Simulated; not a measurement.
# LiBr: thermal expansion from first principles

LiBr in the cubic space group Fm3̄m, with a = 5.380 Å. Computed with PBE+D3(BJ) phonons in the quasi-harmonic approximation.

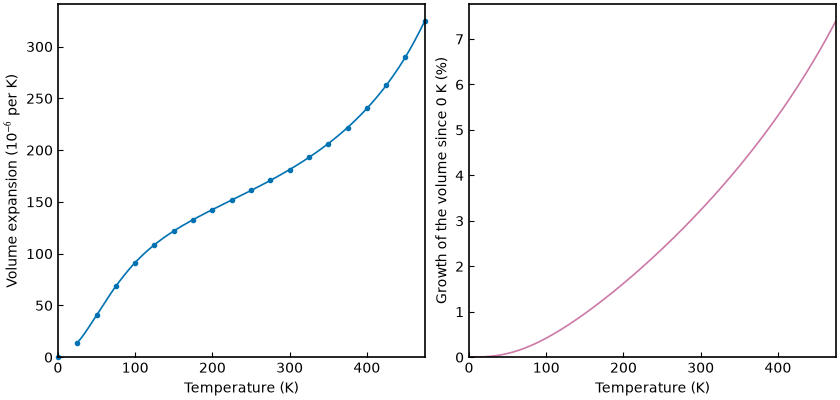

At 300 K the volume grows by 181.2 × 10⁻⁶ per kelvin, which is 60.4 × 10⁻⁶ for a length. From 0 to 475 K the volume grows by 7.40 % in all. These are quasi-harmonic values: phonons at several volumes, no other anharmonic effects.

Measured cost of this study's runs, whether or not they are used above (unnamed code, PBE+D3(BJ), LiBr, 2 atoms, k-mesh 8×8×8), all on 4 threads of Intel Xeon Platinum 8375C at 2.90GHz (Ice Lake), shared host:

| run | cutoff | q-mesh | wall time |
| --- | --- | --- | --- |
| cell relaxation | 420 eV | – | 0.98 s |
| DFPT phonons and thermal expansion | 487.2 eV | 4×4×4 | 4.5 min |
